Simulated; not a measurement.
## Optical spectrum of ScGaS3 (model structure), level by level

Settings are changed, step by step, from a base run on ScGaS3 (model structure). The structure is a model built here, which may or may not match a known phase. It was built so: All La replaced by Sc and O replaced by S in the Pm-3m structure of LaGaO3.

Calculated with an electronic-structure code; DFT, PBE, plane-wave PAW, default files, scalar-relativistic, independent-particle optical response without local fields.

### 1. Starting point

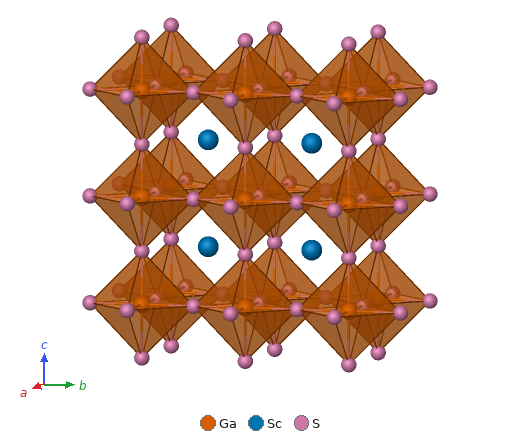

The cell as given, slightly off an axis (gallium orange, scandium blue, sulfur pink). 1×2×2 cells are drawn. Some periodic images of atoms are drawn too.

### 2. Relaxation

The structure was built or cut out here, so it is relaxed before any spectrum is computed.

This step: DFT, PBE, plane-wave PAW, default files, scalar-relativistic, relaxation.

The input, input.yaml:

```yaml
crystal:
  lattice:
    - [4.44812172, 0.0, 0.0]
    - [0.0, 4.44812172, 0.0]
    - [0.0, 0.0, 4.44812172]
  atoms:
    - { symbol: Ga, position: [0.0, 0.0, 0.0] }
    - { symbol: Sc, position: [0.5, 0.5, 0.5] }
    - { symbol: S, position: [0.5, 0.0, 0.0] }
    - { symbol: S, position: [0.0, 0.0, 0.5] }
    - { symbol: S, position: [0.0, 0.5, 0.0] }
kpoints:
  mp_grid: { grid: [5, 5, 5] }
scf:
  occupations: { method: fermi_dirac, width: 0.05 }
hamiltonian:
  xc: pbe
  pseudopotentials: { kind: paw }
output:
  forces: true
  stress: true
relax:
  f_tol: 0.02
  max_steps: 50
  cell: {}
```

The run is started by

```sh
$ dft run input.yaml --threads 2 --pin off --max-ram 5120MiB --backend cpu --events-out ev --progress --plain --runs-dir out
```

Numbers of over 12 decimals in the logs are rounded to 6 here.

The program printed:

```text
Engine: dft, aarch64-unknown-linux-gnu
Pseudopotentials: kind: paw
Pseudopotential: Ga, paw, valence charge 13, recommended cutoff 420 eV (normal), Ga.paw
Pseudopotential: Sc, paw, valence charge 11, recommended cutoff 420 eV (normal), Sc.paw
Pseudopotential: S, paw, valence charge 6, recommended cutoff 420 eV (normal), S.paw
Functional definition: PBE
  parameter kappa = 0.804
[...]
F+E_penalty+E_count = -8626.91296317 eV   max|allowed force component| = 2.826e-29 eV/Å   (the final SCF, on the basis selected at the relaxed cell)
  cell:  # Å, volume = 101.2539 Å³
    - [4.660909, 0, 0]
    - [0, 4.660909, 0.0]
    - [0, 0.0, 4.660909]
  atoms:
    - { symbol: Ga, position: [0, 0, 0] }
    - { symbol: Sc, position: [0.500000, 0.500000, 0.500000] }
    - { symbol: S, position: [0.500000, 0, 0] }
    - { symbol: S, position: [0, 0, 0.500000] }
    - { symbol: S, position: [0, 0.500000, 0] }
[key lines of the parts left out:]
SCF converged after 7 iterations
Free energy (F): -8626.912963 eV
Fermi energy:    7.608037 eV
P = ⅓ Tr σ = 0.0369 GPa (0.369 kbar)
```

It took 3.9 s on 2 threads of Arm Neoverse V2, shared host; peak memory 0.38 GiB; 7.2 s of CPU time.

Step by step:

| step | energy less that of the first step (eV) | largest force component (eV/Å) | pressure (GPa) | volume (Å³) |
| --- | --- | --- | --- | --- |
| 1 | 0.0000 | 0.0000 | 14.56 | 88.01 |
| 2 | -0.5066 | 0.0000 | 2.55 | 98.18 |
| 3 | -0.5291 | 0.0000 | 0.49 | 100.65 |
| 4 | -0.5300 | 0.0000 | 0.02 | 101.25 |
| 5* | -0.5329 | 0.0000 | 0.04 | 101.25 |

Relaxation steps marked * repeat the geometry before them on a plane-wave basis chosen anew for their cell, so energy and pressure can jump there.

Forces are held to the 48 operations that the run works with; a distortion that breaks them can't arise in this run.

| conventional cell, symmetrised | before | after | change |
| --- | --- | --- | --- |
| a (Å) | 4.448 | 4.661 | +4.8 % |
| b (Å) | 4.448 | 4.661 | +4.8 % |
| c (Å) | 4.448 | 4.661 | +4.8 % |
| volume (Å³/atom) | 17.60 | 20.25 | +15.0 % |

Final coordinates:

```xyz
5
Lattice="4.6609 0.0000 0.0000 0.0000 4.6609 0.0000 0.0000 0.0000 4.6609" Properties=species:S:1:pos:R:3 pbc="T T T"
Ga    0.0000    0.0000    0.0000
Sc    2.3305    2.3305    2.3305
S     2.3305    0.0000    0.0000
S     0.0000    0.0000    2.3305
S     0.0000    2.3305    0.0000
```

The relaxation ends with a pressure of 0.04 GPa.

### 3. Spectrum

With the density converged, the vertical transitions are summed over the zone.

This step: DFT, PBE, plane-wave PAW, default files, scalar-relativistic, independent-particle optical response without local fields.

The input, input.yaml:

```yaml
crystal:
  lattice:
    - [4.6609085572, 0.0, 0.0]
    - [0.0, 4.6609085572, 0.0]
    - [0.0, 0.0, 4.6609085572]
  atoms:
    - { symbol: Ga, position: [0.0, 0.0, 0.0] }
    - { symbol: Sc, position: [0.5, 0.5, 0.5] }
    - { symbol: S, position: [0.5, 0.0, 0.0] }
    - { symbol: S, position: [0.0, 0.0, 0.5] }
    - { symbol: S, position: [0.0, 0.5, 0.0] }
kpoints:
  mp_grid: { grid: [6, 6, 6] }
scf:
  occupations: { method: fermi_dirac, width: 0.1 }
hamiltonian:
  xc: pbe
  pseudopotentials: { kind: paw }
output:
  optics:
    e_range: [0, 25]
    de: 0.05
    sigma: 0.1
    drude_damping: 0.1
    nscf_kmesh: { grid: [8, 8, 8] }
    bands: auto
```

The program printed:

```text
[...]
Crystal: 5 atoms, lattice volume = 101.254 Å³
Basis set: ecut = 420 eV, 1935 PW (Γ)
Bands: 26, of which v1, the nominal top of the filled ones, is band 21 counted from 1 (20 counted from 0)
[...]
k-points: 20 of 216
[...]
SCF 1 converged in 10 iterations: F = -8626.958774 eV  dr2 = 1.41e-12
[...]
SCF converged after 10 iterations
Free energy (F): -8626.958774 eV
[...]
Fermi energy:    7.627442 eV
[...]
(head of the table of spectra)
# intraband_term = drude
# n_periodic_directions = 3
# eps1_interband_at_0(xx yy zz xy xz yz) = 36.182150 36.182150 36.182150 -0.000000 0.000000 -0.000000
# eps1_interband_at_0_completed(xx yy zz) = 36.203621 36.203621 36.203621
# k_sum = mesh_cells
# eps2_relative_error = 0.0021
# drude_weight_relative_error = 0.0057
# eps1_interband_at_0_relative_error = 0.0044
# f_sum_interband_n_eff(xx yy zz) = 27.354375 27.354375 27.354375
# f_sum_interband_n_eff_momentum_only(xx yy zz) = 29.957643 29.957643 29.957643
# fermi_ev = 7.670406
# fermi_mp_grid = 8 8 8
# fermi_mp_shift = 0 0 0
# occupation_method = fermi_dirac
# smearing_width_ev = 1e-1
# drude_damping_ev = 1e-1
# drude_plasma_energy_squared_ev2(xx yy zz xy xz yz) = 8.238379 8.238379 8.238379 0.000000 0.000000 0.000000
# drude_plasma_energy_ev(xx yy zz) = 2.870258 2.870258 2.870258
# f_sum_intraband_n_eff(xx yy zz) = 0.604977 0.604977 0.604977
# f_sum_n_eff(xx yy zz) = 27.959352 27.959352 27.959352 of n_electrons = 42.000000
```

It took 74 s on 2 threads; peak memory 1.5 GiB.

Read-outs, printed or worked out from the files:

- main peak of the optical conductivity above 1 eV, first axis: 7.831 eV
- centre of weight of the strongest loss peak in the window: 18.06 eV
- Drude plasma energy, first axis: 2.870 eV
- bands summed: 103
- spectra valid up to: 39.44 eV
- program's estimate of the k-sum error in Im epsilon: 0.21 %
- electrons in the f-sum: 27.96

The Im ε, any direction has structure finer than the step of the table below, so its rows give means over 2 eV, whole bins alone (the curve runs from 0.3 to 25 eV). Peaks (eV: height): 1.1: 19.4, 1.6: 19.0, 4.8: 9.68, 7.8: 8.21.

The Im ε, any direction by photon energy; means over each step:

| photon energy (eV) | Im ε, any direction |
| --- | --- |
| 2 | 13.1 |
| 4 | 7.21 |
| 6 | 6.08 |
| 8 | 5.76 |
| 10 | 2.87 |
| 12 | 1.50 |
| 14 | 0.862 |
| 16 | 0.429 |
| 18 | 0.263 |
| 20 | 0.175 |
| 22 | 0.133 |
| 24 | 0.109 |

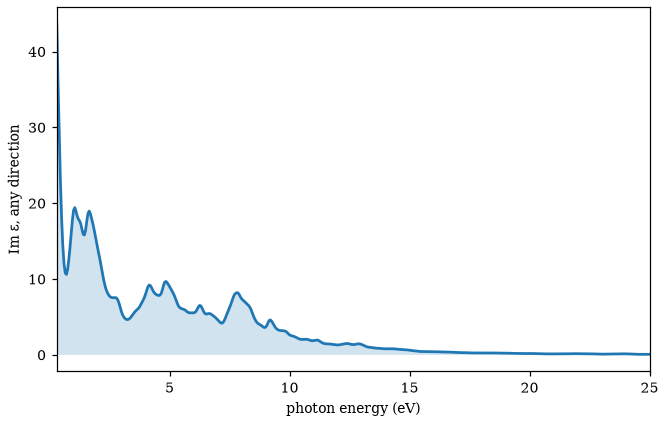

Im ε, any direction, plotted against photon energy.

### 4. All-electron LAPW

An all-electron basis checks the pseudopotential approximation; it sums at mesh points, without interpolation.

This step: DFT, PBE, all-electron LAPW, scalar-relativistic, independent-particle optical response without local fields.

input.yaml, the sections that differ from step 3:

```yaml
hamiltonian:
  xc: pbe
  pseudopotentials: { kind: all_electron, lapw: {} }
output:
  optics:
    e_range: [0, 20]
    de: 0.05
    sigma: 0.1
    drude_damping: 0.1
    nscf_kmesh: { grid: [10, 10, 10] }
    bands: { spectra_wanted_up_to: 20 }
# crystal, kpoints, scf: as in step 3
```

The program printed:

```text
[...]
Crystal: 5 atoms, lattice volume = 101.254 Å³
Basis set: ecut = 331.909939 eV, 1357 PW (Γ), exchange–correlation at level 2
Bands: 48, of which v1, the nominal top of the filled ones, is band 40 counted from 1 (39 counted from 0)
[...]
k-points: 20 of 216
[...]
SCF 1 converged in 16 iterations: F = -106285.366146 eV  dr2 = 4.23e-12
[...]
SCF converged after 16 iterations
Free energy (F): -106285.366146 eV
[...]
Fermi energy:    8.591865 eV
[...]
(head of the table of spectra)
# intraband_term = drude
# n_periodic_directions = 3
[...]
# f_sum_interband_n_eff(xx yy zz) = 30.801000 30.801000 30.801000
# fermi_ev = 8.631820
# fermi_mp_grid = 10 10 10
# fermi_mp_shift = 0 0 0
# occupation_method = fermi_dirac
# smearing_width_ev = 1e-1
# intraband_participation_number = 138.258092 of 1000 mesh points
# intraband_mesh_spread = 2.111829
# drude_damping_ev = 1e-1
[...]
# drude_plasma_energy_ev(xx yy zz) = 2.599081 2.599081 2.599081
# intraband_mesh_error_estimate(xx yy zz lowest highest) = -0.194298 -0.194298 -0.194298 -0.194298 -0.194298
# f_sum_intraband_n_eff(xx yy zz) = 0.496063 0.496063 0.496063
# f_sum_n_eff(xx yy zz) = 31.297101 31.297101 31.297101 of n_electrons = 80.000000
# n_bands = 99
# n_bands_set_by = photon_energy
# valid_up_to_ev = 30.365527
```

The job ended after 2.5 min (2 threads; peak memory 0.84 GiB).

This step gave:

* Drude plasma energy, first axis: 2.599 eV
* bands summed: 99
* spectra valid up to: 30.37 eV
* electrons in the f-sum: 31.30

The sum runs over mesh points 0.13 Å⁻¹ apart with no interpolation, so peaks are partly noise of the mesh, and the Drude plasma energy, a sum over the Fermi surface, isn't converged.

The runs together. The Im ε by photon energy; read off at these points:

| photon energy (eV) | base run | all-electron LAPW |
| --- | --- | --- |
| 1.0 | 19.1 | 20.6 |
| 1.6 | 18.7 | 16.2 |
| 2.0 | 14.1 | 15.4 |
| 3.0 | 5.63 | 4.89 |
| 4.0 | 8.03 | 4.49 |
| 4.8 | 9.61 | 10.7 |
| 5.0 | 9.01 | 6.81 |
| 5.2 | 7.80 | 10.0 |
| 6.0 | 5.55 | 5.47 |
| 7.0 | 4.63 | 4.55 |
| 7.8 | 8.21 | 8.62 |
| 8.0 | 7.40 | 7.73 |
| 9.0 | 3.65 | 3.35 |
| 10.0 | 2.64 | 2.42 |
| 11.0 | 1.88 | 1.98 |
| 12.0 | 1.31 | 1.28 |
| 13.0 | 1.38 | 1.40 |
| 14.0 | 0.807 | 0.855 |
| 15.0 | 0.610 | 0.639 |
| 16.0 | 0.419 | 0.442 |
| 17.0 | 0.320 | 0.309 |
| 18.0 | 0.255 | 0.244 |
| 19.0 | 0.232 | 0.250 |
| 20.0 | 0.190 | 0.215 |
| 21.0 | 0.133 | - |
| 22.0 | 0.152 | - |
| 23.0 | 0.0984 | - |
| 24.0 | 0.140 | - |
| 25.0 | 0.0784 | - |

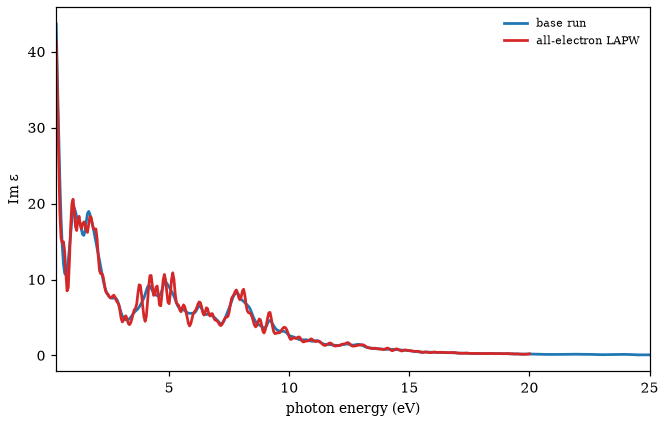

Im ε, plotted against photon energy.

The Drude plasma energy along the first axis goes from 2.87 to 2.60 eV, at 2.0 times the base run's time. Part of this change is the error of a sum at mesh points without interpolation, not the method.

### 5. Functional r2SCAN

r2SCAN is a meta-GGA; through the kinetic-energy density it tends to open gaps somewhat over a GGA.

This step: DFT, r2SCAN, plane-wave PAW, default files, scalar-relativistic, independent-particle optical response without local fields.

input.yaml, the sections that differ from step 4:

```yaml
hamiltonian:
  xc: r2scan
  pseudopotentials: { kind: paw }
output:
  optics:
    e_range: [0, 25]
    de: 0.05
    sigma: 0.1
    drude_damping: 0.1
    nscf_kmesh: { grid: [8, 8, 8] }
    bands: auto
# crystal, kpoints, scf: as in step 4
```

The program printed:

```text
[...]
Crystal: 5 atoms, lattice volume = 101.254 Å³
Basis set: ecut = 500 eV, 2553 PW (Γ), exchange–correlation on 144×144×144 points (64 copies of the dense FFT grid, shifted against one another)
Bands: 26, of which v1, the nominal top of the filled ones, is band 21 counted from 1 (20 counted from 0)
[...]
k-points: 20 of 216
[...]
SCF 1 converged in 13 iterations: F = -8650.970450 eV  dr2 = 1.53e-12
[...]
SCF converged after 13 iterations
Free energy (F): -8650.970450 eV
[...]
Fermi energy:    7.556079 eV
[...]
(head of the table of spectra)
# intraband_term = drude
# n_periodic_directions = 3
[...]
# eps1_interband_at_0_completed(xx yy zz) = 29.656058 29.656058 29.656058
# k_sum = mesh_cells
# eps2_relative_error = 0.0016
# drude_weight_relative_error = 0.0068
# eps1_interband_at_0_relative_error = 0.0042
# f_sum_interband_n_eff(xx yy zz) = 28.811316 28.811316 28.811316
# f_sum_interband_n_eff_momentum_only(xx yy zz) = 28.559699 28.559699 28.559699
# fermi_ev = 7.610258
# fermi_mp_grid = 8 8 8
# fermi_mp_shift = 0 0 0
# occupation_method = fermi_dirac
# smearing_width_ev = 1e-1
# drude_damping_ev = 1e-1
[...]
# drude_plasma_energy_ev(xx yy zz) = 2.667792 2.667792 2.667792
# f_sum_intraband_n_eff(xx yy zz) = 0.522638 0.522638 0.522638
# f_sum_n_eff(xx yy zz) = 29.333954 29.333954 29.333954 of n_electrons = 42.000000
```

Elapsed: 1.9 min, on 2 threads; peak memory 1.8 GiB.

This step gave:

- main peak of the optical conductivity above 1 eV, first axis: 8.403 eV
- centre of weight of the strongest loss peak in the window: 18.77 eV
- Drude plasma energy, first axis: 2.668 eV
- bands summed: 103
- spectra valid up to: 41.33 eV
- program's estimate of the k-sum error in Im epsilon: 0.16 %
- electrons in the f-sum: 29.33

The Im ε has structure finer than the step of the table below, so its rows give means over 1 eV, whole bins alone (the curve runs from 0.3 to 25 eV). Peaks (eV: height): base run 1.1: 19.4, 1.6: 19.0, 4.8: 9.68, 7.8: 8.21; functional r2SCAN 1.2: 15.4, 1.9: 16.2, 5.3: 8.55, 8.4: 8.50.

The runs together. The Im ε by photon energy; means over each step:

| photon energy (eV) | base run | functional r2SCAN |
| --- | --- | --- |
| 1 | 15.7 | 11.6 |
| 2 | 13.8 | 13.0 |
| 3 | 6.09 | 5.81 |
| 4 | 7.53 | 5.16 |
| 5 | 8.11 | 7.25 |
| 6 | 5.86 | 5.91 |
| 7 | 5.01 | 5.37 |
| 8 | 7.07 | 5.99 |
| 9 | 4.07 | 5.57 |
| 10 | 2.71 | 3.63 |
| 11 | 1.88 | 2.27 |
| 12 | 1.41 | 1.71 |
| 13 | 1.25 | 1.46 |
| 14 | 0.831 | 1.06 |
| 15 | 0.606 | 0.781 |
| 16 | 0.419 | 0.544 |
| 17 | 0.328 | 0.409 |
| 18 | 0.256 | 0.308 |
| 19 | 0.227 | 0.253 |
| 20 | 0.178 | 0.227 |
| 21 | 0.132 | 0.174 |
| 22 | 0.142 | 0.126 |
| 23 | 0.118 | 0.139 |
| 24 | 0.122 | 0.111 |

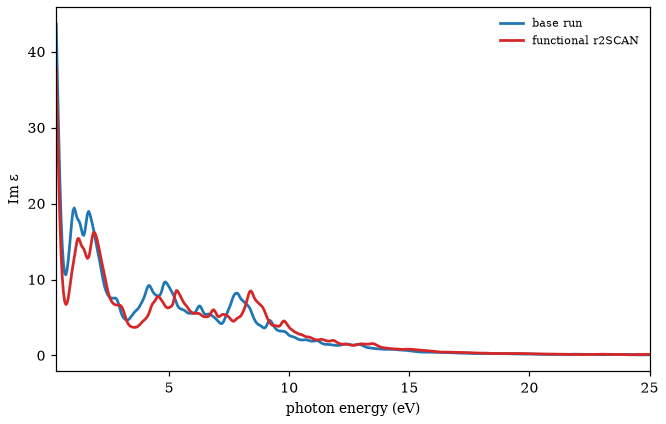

Im ε against photon energy.

The conductivity's main peak above 1 eV goes from 7.83 to 8.40 eV, the Drude plasma energy along the first axis goes from 2.87 to 2.67 eV and the centre of weight of the strongest loss peak goes from 18.1 to 18.8 eV, at 1.5 times the base run's time.

### 6. Functional PBEsol

Another local or semilocal functional on the same cell shows how much of the result is the choice of functional.

This step: DFT, PBEsol, plane-wave PAW, default files, scalar-relativistic, independent-particle optical response without local fields.

input.yaml: that of step 5 with these lines changed.

```diff
@@ -16,3 +16,3 @@
 hamiltonian:
-  xc: r2scan
+  xc: pbesol
   pseudopotentials: { kind: paw }
```

The program printed:

```text
[...]
Crystal: 5 atoms, lattice volume = 101.254 Å³
Basis set: ecut = 420 eV, 1935 PW (Γ)
Bands: 26, of which v1, the nominal top of the filled ones, is band 21 counted from 1 (20 counted from 0)
[...]
k-points: 20 of 216
[...]
SCF 1 converged in 10 iterations: F = -8511.505220 eV  dr2 = 6.72e-12
[...]
SCF converged after 10 iterations
Free energy (F): -8511.505220 eV
[...]
Fermi energy:    7.546796 eV
[...]
(head of the table of spectra)
# intraband_term = drude
# n_periodic_directions = 3
[...]
# eps1_interband_at_0_completed(xx yy zz) = 36.382108 36.382108 36.382108
# k_sum = mesh_cells
# eps2_relative_error = 0.0020
# drude_weight_relative_error = 0.0046
# eps1_interband_at_0_relative_error = 0.0045
# f_sum_interband_n_eff(xx yy zz) = 27.313687 27.313687 27.313687
# f_sum_interband_n_eff_momentum_only(xx yy zz) = 29.933281 29.933281 29.933281
# fermi_ev = 7.580559
# fermi_mp_grid = 8 8 8
# fermi_mp_shift = 0 0 0
# occupation_method = fermi_dirac
# smearing_width_ev = 1e-1
# drude_damping_ev = 1e-1
[...]
# drude_plasma_energy_ev(xx yy zz) = 2.991521 2.991521 2.991521
# f_sum_intraband_n_eff(xx yy zz) = 0.657176 0.657176 0.657176
# f_sum_n_eff(xx yy zz) = 27.970862 27.970862 27.970862 of n_electrons = 42.000000
```

It took 74 s on 2 threads; peak memory 1.5 GiB; 2.4 min of CPU time.

Numbers from this step:

* main peak of the optical conductivity above 1 eV, first axis: 7.731 eV
* centre of weight of the strongest loss peak in the window: 18.00 eV
* Drude plasma energy, first axis: 2.992 eV
* spectra valid up to: 39.26 eV
* program's estimate of the k-sum error in Im epsilon: 0.2 %
* electrons in the f-sum: 27.97

The Im ε has structure finer than the step of the table below, so its rows give means over 1 eV, whole bins alone (the curve runs from 0.3 to 25 eV). Peaks (eV: height): base run 1.1: 19.4, 1.6: 19.0, 4.8: 9.68, 7.8: 8.21; functional PBEsol 1.1: 19.7, 1.6: 19.2, 4.7: 10.2, 7.7: 8.32.

The runs together. Im ε against photon energy; means over each step:

| photon energy (eV) | base run | functional PBEsol |
| --- | --- | --- |
| 1 | 15.7 | 16.0 |
| 2 | 13.8 | 14.0 |
| 3 | 6.09 | 6.41 |
| 4 | 7.53 | 7.83 |
| 5 | 8.11 | 8.42 |
| 6 | 5.86 | 5.92 |
| 7 | 5.01 | 5.24 |
| 8 | 7.07 | 6.97 |
| 9 | 4.07 | 3.94 |
| 10 | 2.71 | 2.59 |
| 11 | 1.88 | 1.80 |
| 12 | 1.41 | 1.38 |
| 13 | 1.25 | 1.20 |
| 14 | 0.831 | 0.803 |
| 15 | 0.606 | 0.583 |
| 16 | 0.419 | 0.407 |
| 17 | 0.328 | 0.319 |
| 18 | 0.256 | 0.251 |
| 19 | 0.227 | 0.220 |
| 20 | 0.178 | 0.173 |
| 21 | 0.132 | 0.132 |
| 22 | 0.142 | 0.140 |
| 23 | 0.118 | 0.119 |
| 24 | 0.122 | 0.118 |

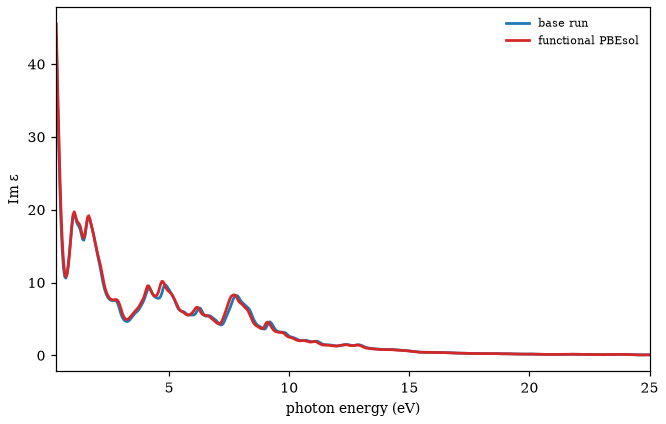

Im ε against photon energy.

The conductivity's main peak above 1 eV goes from 7.83 to 7.73 eV, the Drude plasma energy along the first axis goes from 2.87 to 2.99 eV and the centre of weight of the strongest loss peak goes from 18.1 to 18.0 eV, at about the same cost.

[end of part 1 of 2]

[Logs are printed without paths, hosts, clocks, repeated set-up lines and the standing remarks that a program may print on its own settings, such as how far it seeks lower states.]

[Hosts, paths, dates, database ids (printed as entryN), source tags and the programs' standing remarks are cut or masked in the printed files.]
